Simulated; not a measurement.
# Hg₃Pt₂: single-point calculation

The run: single-point calculation of Hg₃Pt₂ (slab, 5 atoms in the cell). Method and program: DFT PBEsol, scalar-relativistic, plane waves, PAW, no spin polarisation.

The structure derives from an entry of the Crystallography Open Database. It belongs to a series of runs on one base structure; here: clean surface. Figures and captions count atoms from 1; the log counts them from 0 in places.

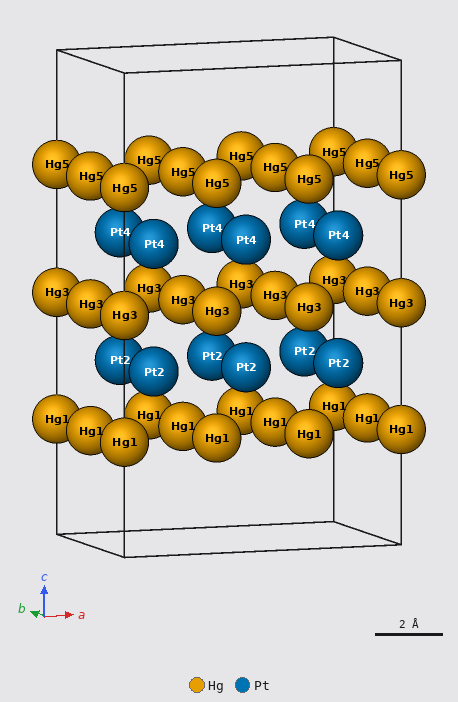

Fig. 1: The structure as given in the input (spheres-only view of the 3 × 2 repeat of the cell, with the vacuum cut short, seen slightly off an axis; atoms are numbered from 1 in the order of the input). An atom can appear more than once, as a periodic image.

### Input file
```yaml
crystal:
  lattice:
    - [2.971, 0.0, 0.0]
    - [0.0, 2.971, 0.0]
    - [0.0, 0.0, 25.650000153]
  atoms:
    - { symbol: Hg, position: [0.0, 0.0, 0.3508771909] }
    - { symbol: Pt, position: [0.5, 0.5, 0.4254386004] }
    - { symbol: Hg, position: [0.0, 0.0, 0.501415414] }
    - { symbol: Pt, position: [0.5, 0.5, 0.5770487] }
    - { symbol: Hg, position: [0.0, 0.0, 0.6533656142] }
basis:
  ecutwfc: 420.0
  fft_grid_basis: typed
kpoints:
  mp_grid: { grid: [20, 20, 1] }
hamiltonian:
  xc: pbesol
  pseudopotentials: { kind: paw }
scf:
  occupations: { method: gaussian, width: 0.1 }
output:
  forces: true
  eigenvalues: true
  band_densities:
    - { e_range: [-2.0, -1.0] }
    - { e_range: [-1.0, -0.5] }
    - { e_range: [-0.5, -0.25] }
    - { e_range: [-0.25, 0.0] }
    - { e_range: [0.0, 0.25] }
    - { e_range: [0.25, 0.5] }
    - { e_range: [0.5, 1.0] }
    - { e_range: [1.0, 1.5] }
  band_residual_tolerance: 1.0e-05
  write_potential: true
  elf: true
  write_density: true
  volumetric_format: npy
efield:
  axis: 3
  dipole_correction: true
  ramp_width: 0.04
checkpoint:
  read: start.run
  write: ck
  compress: false
  write_wavefunctions: false
  write_every: 100000
```

Hardware: 1 thread of Arm Neoverse N1, 98 GiB of memory available, shared host.

Run as:
```bash
dft run input.yaml --threads 1 --pin off --max-ram 2211MiB --backend cpu --events-out ev --progress --plain --runs-dir out
```

### What the program printed
```
Engine: dft, aarch64-unknown-linux-gnu
Pseudopotentials: kind: paw
Pseudopotential: Hg, paw, valence charge 20, recommended cutoff 420 eV (normal), Hg.paw
Pseudopotential: Pt, paw, valence charge 18, recommended cutoff 420 eV (normal), Pt.paw
Functional definition: PBEsol
  exchange = pbesol_x
  correlation = pbesol_c
Crystal: 5 atoms, lattice volume = 226.408 Å³
Basis set: ecut = 420 eV, 4305 PW (Γ), exchange–correlation on 40×40×360 points (8 copies of the dense FFT grid, shifted against one another)
Bands: 58, of which v1, the nominal top of the filled ones, is band 48 counted from 1 (47 counted from 0)
Symmetry: 8 space group operations
Space group: P4mm (ITA 99), of the structure as read, at distance tolerance 6.1e-5 Å
k-points: 66 of 400
Non-local potential: Hg, projectors of the file, l = 0: 3, l = 1: 2, l = 2: 2, l = 3: 1
Non-local potential: Pt, projectors of the file, l = 0: 3, l = 1: 2, l = 2: 2, l = 3: 1
PAW form: soft (Blöchl's): semilocal exchange-correlation on the pseudo side does not see the compensation charge
PAW frozen core: Hg, regenerated for the run's functional, and the local potential with it (the file was generated under x = pbe(κ = 0.804, μ = 0.2195149727645171), c = pbe(β = 0.06672455060314922))
PAW frozen core: Pt, regenerated for the run's functional, and the local potential with it (the file was generated under x = pbe(κ = 0.804, μ = 0.2195149727645171), c = pbe(β = 0.06672455060314922))
PAW one-centre angular grid: Hg, 590 points (default); XC on 64 Gauss nodes
PAW one-centre angular grid: Pt, 590 points (default); XC on 64 Gauss nodes
Initial density: read from a saved state, or passed on in memory by an earlier SCF of this step, an earlier step, the calling program or the single point that the run made first
Initial wavefunctions: pseudopotential atomic-orbital guess
Functional: x = pbesol(κ = 0.804, μ = 0.12345679012345678), c = pbesol(β = 0.046)
iter 1 solved again at ethr=3.88e-6 eV; its pass at ethr=3.10e-3 eV (dr2=3.73e-3 eV) is discarded
SCF iter   1: F=—  HF=-65771.057376 eV  |F-HF|=—  |Δ(HF+E_count)|=         —  Δρ=5.14e-4  dr2=4.07e-4  ethr=3.88e-6  p=-0.002 e·Å  D=-1.36e-3 V/Å  ΔV_dip=0.04 eV  dr2_dipole=1.50e-5  V_vac-E_F(+/−)=4.52/4.49 eV  ⟨swp⟩=3.1  Hψ=26493  notcnv=0
efield: sawtooth ramp at fractional position 0.9800 (handed on by an earlier solve), width 0.0400; the density the first Hamiltonian is built on has a dipole p = -0.002 e·Å; the dipole correction subtracts the counter field D = -1.36e-3 V/Å, which shifts the + side's vacuum level by +0.04 eV against the − side's; the planar-averaged density in the ramp window peaks in size at 1.0e-5 e/Å³
preconditioner: auto → LDOS  [metal: Δε(μ)=0.026 eV  Ē_g=10.011 eV  σ=0.100 eV  W_gap=0.14  n_scr=54 (ndim 8)  ℏωp=18.5 eV  f_vac=0.568  D(μ)=1.60/eV (n_scr^D=8)  β→1.0]
SCF iter   2: F=—  HF=-65771.057309 eV  |F-HF|=—  |Δ(HF+E_count)|=   6.64e-5  Δρ=2.48e-4  dr2=1.40e-4  ethr=4.24e-7  p=-0.002 e·Å  D=-1.48e-3 V/Å  ΔV_dip=0.04 eV  dr2_dipole=3.31e-9  V_vac-E_F(+/−)=4.51/4.47 eV  ⟨swp⟩=2.0  Hψ=6592  notcnv=0
SCF iter   3: F=—  HF=-65771.057282 eV  |F-HF|=—  |Δ(HF+E_count)|=   2.71e-5  Δρ=1.11e-4  dr2=3.06e-5  ethr=1.46e-7  p=-0.002 e·Å  D=-1.48e-3 V/Å  ΔV_dip=0.04 eV  dr2_dipole=6.99e-8  V_vac-E_F(+/−)=4.51/4.47 eV  ⟨swp⟩=2.3  Hψ=6703  notcnv=0
SCF iter   4: F=—  HF=-65771.056994 eV  |F-HF|=—  |Δ(HF+E_count)|=   2.88e-4  Δρ=2.21e-5  dr2=1.45e-6  ethr=3.19e-8  p=-0.002 e·Å  D=-1.48e-3 V/Å  ΔV_dip=0.04 eV  dr2_dipole=9.31e-9  V_vac-E_F(+/−)=4.51/4.47 eV  ⟨swp⟩=3.3  Hψ=8083  notcnv=0
SCF iter   5: F=—  HF=-65771.056994 eV  |F-HF|=—  |Δ(HF+E_count)|=   1.60e-7  Δρ=8.07e-6  dr2=2.14e-7  ethr=1.51e-9  p=-0.002 e·Å  D=-1.48e-3 V/Å  ΔV_dip=0.04 eV  dr2_dipole=3.16e-10  V_vac-E_F(+/−)=4.50/4.47 eV  ⟨swp⟩=2.1  Hψ=6083  notcnv=0
SCF iter   6: F=-65771.056994 eV  HF=-65771.056994 eV  |F-HF|=1.36e-8  |Δ(HF+E_count)|=   1.64e-9  Δρ=2.28e-6  dr2=2.03e-8  ethr=1.04e-10  p=-0.002 e·Å  D=-1.48e-3 V/Å  ΔV_dip=0.04 eV  dr2_dipole=3.56e-11  V_vac-E_F(+/−)=4.50/4.47 eV  ⟨swp⟩=22.5  Hψ=33469  notcnv=0
SCF 1 converged in 6 iterations: F = -65771.056994 eV  dr2 = 2.03e-8
  greatest PAW one-centre occupation: 1.000 electrons in one spin orbital (limit 2), on the Hg atom at site 2 (counted from 0), in its partial waves of l = 0
```

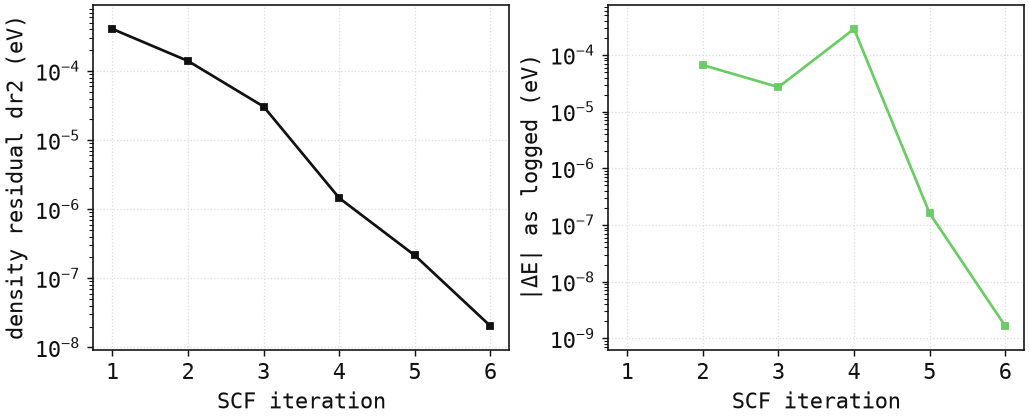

Fig. 2: Convergence of the self-consistent field: density residual dr2 and size of the energy change against the SCF iteration. The residual falls at every step.

```
NSCF: frozen V_eff on 6 k-points
efield: sawtooth ramp at fractional position 0.9800 (kept from the solve that this one continues, or follows in the run), width 0.0400; the density the first Hamiltonian is built on has a dipole p = -0.002 e·Å; the dipole correction subtracts the counter field D = -1.48e-3 V/Å, which shifts the + side's vacuum level by +0.04 eV against the − side's; the planar-averaged density in the ramp window peaks in size at 1.0e-5 e/Å³
WARN: The output density's exchange-correlation potential varies sharply where the density is thin. Do not read a vacuum level from v_tot or v_xc, or from such a field of the output density. On a cell that repeats whose density bears no net charge and no dipole along the vacuum's axis use v_es (v_loc + v_h of the components); under efield.dipole_correction with no amplitude use v_es + v_field, which holds any external_charges[].barrier, or the levels of the report's work_function block, which leave it out; under a non-zero efield.amplitude the vacuum is tilted and has no level; on a cell that repeats and bears such a dipole with no correction it is tilted too, and efield.dipole_correction with no amplitude gives each side of its ramp a level where efield: is served; in a cell that repeats whose density bears a net charge (total_charge, or a fill off its count) it is curved and has none; of a slab under crystal.periodic whose density bears no net charge use v_es, which has a level on each side, short of where the two are joined; of another it falls or rises all the way out and has none; of a slab beside external_charges read slab_vacuum_level instead, which it has where they leave it neutral. The grid or the basis barely resolves most such structure, and the values can differ between equally converged runs; as a rule a tighter scf.convergence.dr2_threshold does not remove it. Where the density itself ripples (under the LDA too) a higher basis.ecutwfc lessens it. The files hold the spikes' plane waves up to the density's cutoff. Files: v_tot_of_output_density and the like, and their columns of v_z.tsv (output.write_potential); v_xc_of_output_density and the like, and their columns of v_comp_z.tsv (output.write_potential_components). Measured: with its Gaussian average of σ = 0.25 Å subtracted twice, the exchange-correlation potential is over 0.1 eV at 7 of the grid points where the equally averaged density (valence and model cores) is under 1e-3 e/Å³, and 0.272 eV at the most among them, at an averaged density of 4.2e-9 e/Å³. See output.write_potential in the manual, Limitations
SCF converged after 6 iterations
Free energy (F): -65771.056994 eV
Harris-Foulkes:  -65771.056994 eV  (|F-HF|=1.36e-8)
Internal energy: -65771.049000 eV  (E = F + TS)
E sigma→0 (E₀):  -65771.052997 eV
Entropy (-TS):   -0.007994 eV (-1.599 meV/atom)
Fermi energy:    5.187556 eV
Dipole field:    D = -0.001476 V/Å  (p = -0.001847 e·Å, saw-weighted, corrected)
Work function:   Φ+ = 4.5034 eV   Φ− = 4.4655 eV
Levels:          The Fermi level and band energies are counted from a zero that moves with the ramp; work functions are not
--- Per-component energies (eV) ---
  E_band       = -2650.501743
  E_kinetic    = 3089.739442
  E_local      = -165947.224093  (includes V_loc(G=0)·N_el)
  E_nonlocal   = 636.377952
  E_hartree    = 81435.230587
  E_xc         = -1177.482035
  E_vxc        = -1389.895410  (∫ρ·V_xc dr)
  E_paw        = -48033.638897  (= ΣΔE_a)
  E_vpaw       = -1909.918905  (= ΣTr[D̂ρ^β])
  E_aug_tail   = 0.003088  (compensation charges beyond the density's cutoff)
  E_efield     = 0.000001  (sawtooth field / dipole correction)
  E_vefield    = 0.005983  (∫n·V_field dr)
  E_ewald      = 64224.385038
  E_core_change = 1.559916  (= ΣΔE_core)
  E_smearing   = -0.007994  (= −TS)
  E_closure    = -0.000000  (closes the sum)
  Σ components = -65771.056994   (vs F -65771.056994, Δ=0.00e0)
--- Forces (eV/Å), atoms counted from 1 ---
  atom   1  Hg     0.00000000     0.00000000    -0.21443295
  atom   2  Pt     0.00000000     0.00000000     0.18374670
  atom   3  Hg     0.00000000     0.00000000    -0.00270613
  atom   4  Pt    -0.00000000     0.00000000     0.01170502
  atom   5  Hg    -0.00000000     0.00000000     0.02167001
  max |Σ_I F_I| component: 1.74e-5 eV/Å
--- Band table (eV; the first three rows and the last of 66) ---
  k-point 0: bands = ["-109.9846", "-109.8705", "-109.8219", "-92.7555", "-92.7141", "-58.3690", "-58.3662", "-58.3662", "-58.2500", "-58.2449", "-58.2449", "-58.1973", "-58.1961", "-58.1961", "-46.9908", "-46.9466", "-46.9192", "-46.9192", "-46.8755", "-46.8755", "-4.9484", "-3.8573", "-3.4106", "-3.4096", "-3.1430", "-3.0992", "-3.0700", "-2.6520", "-1.7029", "-1.7029", "-1.3919", "-1.3919", "-1.3148", "-1.3148", "-1.0999", "-0.9536", "-0.9130", "-0.8502", "0.6815", "0.8975", "1.1342", "1.8660", "3.2068", "3.2760", "3.2760", "3.7801", "3.7801", "4.1863", "4.2800", "4.6978", "6.1142", "9.3620", "9.6448", "10.2329", "11.3685", "12.1102", "13.9662", "14.1965"]
  k-point 1: bands = ["-109.9846", "-109.8705", "-109.8218", "-92.7554", "-92.7140", "-58.3689", "-58.3676", "-58.3661", "-58.2499", "-58.2462", "-58.2448", "-58.1974", "-58.1971", "-58.1960", "-46.9906", "-46.9464", "-46.9221", "-46.9190", "-46.8784", "-46.8753", "-4.8955", "-3.8132", "-3.3931", "-3.3648", "-3.1211", "-3.0757", "-3.0427", "-2.6367", "-1.7202", "-1.6989", "-1.4218", "-1.3929", "-1.3456", "-1.3155", "-1.1199", "-0.9566", "-0.9342", "-0.8710", "0.7119", "0.9397", "1.1635", "1.8758", "3.1826", "3.2318", "3.2930", "3.7282", "3.7734", "4.1677", "4.2464", "4.8056", "6.2820", "9.4009", "9.6912", "10.2682", "11.4109", "12.0954", "13.6056", "13.9846"]
  k-point 2: bands = ["-109.9845", "-109.8704", "-109.8217", "-92.7551", "-92.7137", "-58.3715", "-58.3686", "-58.3658", "-58.2502", "-58.2495", "-58.2445", "-58.2013", "-58.1968", "-58.1957", "-46.9898", "-46.9456", "-46.9305", "-46.9183", "-46.8868", "-46.8746", "-4.7406", "-3.6926", "-3.3486", "-3.2498", "-3.0586", "-3.0158", "-2.9256", "-2.5926", "-1.7633", "-1.6880", "-1.5003", "-1.4256", "-1.3975", "-1.3188", "-1.1742", "-0.9942", "-0.9664", "-0.9298", "0.7958", "1.0603", "1.2409", "1.9141", "3.0547", "3.1337", "3.3398", "3.7053", "3.7529", "4.1097", "4.1585", "5.0851", "6.7102", "9.5142", "9.8298", "10.3663", "11.5344", "11.9166", "12.9758", "13.8485"]
  k-point 65: bands = ["-109.9815", "-109.8675", "-109.8188", "-92.7476", "-92.7061", "-58.4171", "-58.4171", "-58.3597", "-58.2954", "-58.2954", "-58.2465", "-58.2465", "-58.2411", "-58.1884", "-47.0257", "-47.0257", "-46.9817", "-46.9817", "-46.9701", "-46.9260", "-3.5534", "-3.0351", "-2.9340", "-2.9340", "-2.9160", "-2.4873", "-2.4355", "-2.4355", "-2.3051", "-2.3051", "-1.7254", "-1.1552", "-0.3477", "-0.2173", "-0.1665", "0.7811", "1.2793", "1.4216", "1.4216", "2.7522", "2.7522", "3.5914", "3.7251", "5.1596", "5.2090", "5.8069", "5.8069", "7.1156", "7.7053", "7.8217", "7.8217", "8.6281", "10.2043", "10.2043", "10.3056", "10.4342", "12.4610", "12.4610"]
--- Band densities, each state counted as filled ---
  window                                       electrons  max residual (eV)  cut levels
  e_range: [-2, -1]                             6.780000             3.4e-9           0
  e_range: [-1, -0.5]                           1.105000             3.5e-9           0
  e_range: [-0.5, -0.25]                        0.465000             3.4e-9           0
  e_range: [-0.25, 0]                           0.485000             6.2e-9           0
  e_range: [0, 0.25]                            0.145000             2.5e-6           0
  e_range: [0.25, 0.5]                          0.410000             3.4e-6           0
  e_range: [0.5, 1]                             1.195000             3.3e-6           0
  e_range: [1, 1.5]                             1.350000             3.7e-6           0
```

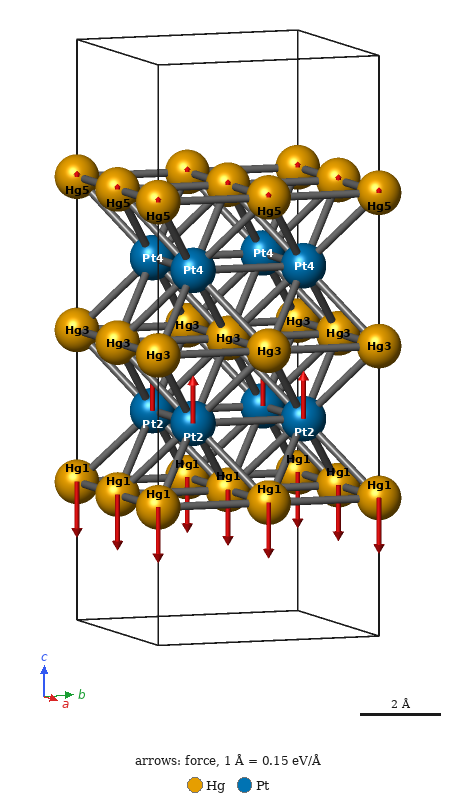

Fig. 3: Forces on the atoms as red arrows (ball-and-stick view of the 2 × 2 repeat of the cell, with the vacuum cut short, seen slightly off an axis; atoms are numbered from 1 in the order of the input); the smallest are left out. The largest act on Hg1 (0.21 eV/Å); Pt2 (0.18 eV/Å). The geometry is not a stationary point of this energy.

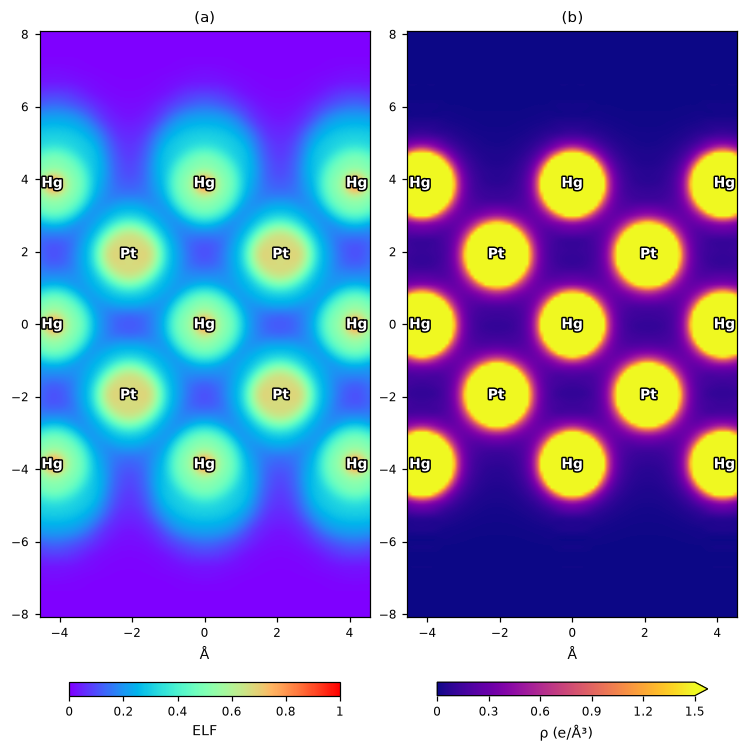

Fig. 4: (a) ELF; (b) valence charge density (pseudo) on the (11̄0) plane of the calculation cell, a cut from vacuum to vacuum. Hg–Pt (2.84 Å): ρ is about 0.31 e/Å³ halfway; the ELF is about 0.20 at the midpoint (no shared electron pair). The density dies away to nearly zero in the vacuum. The strong features right at Hg and Pt lie inside the PAW spheres (semicore, d or f shells) and say nothing about bonding. In a PAW calculation such maps are meaningful between the atoms, not at the nuclei.

### Results in brief

```json
{"quantity": "outcome", "value": "converged"}
{"quantity": "electrons treated", "value": "96"}
{"quantity": "free energy", "value": "−65771.0570 eV"}
{"quantity": "work function, top face", "value": "4.50 eV"}
{"quantity": "work function, bottom face", "value": "4.47 eV"}
{"quantity": "Fermi energy", "value": "5.188 eV"}
{"quantity": "gap on the k-point mesh", "value": "none (metallic)"}
{"quantity": "work function (upper face)", "value": "4.50 eV"}
{"quantity": "largest force (length of the vector)", "value": "0.214 eV/Å"}
{"quantity": "wall time", "value": "3.3 min"}
{"quantity": "peak memory", "value": "0.78 GiB"}
```

### Notes

Notes on the run: the exchange-correlation potential is rough where the density is thin. Spin–orbit coupling is left out, which matters for Hg and Pt.
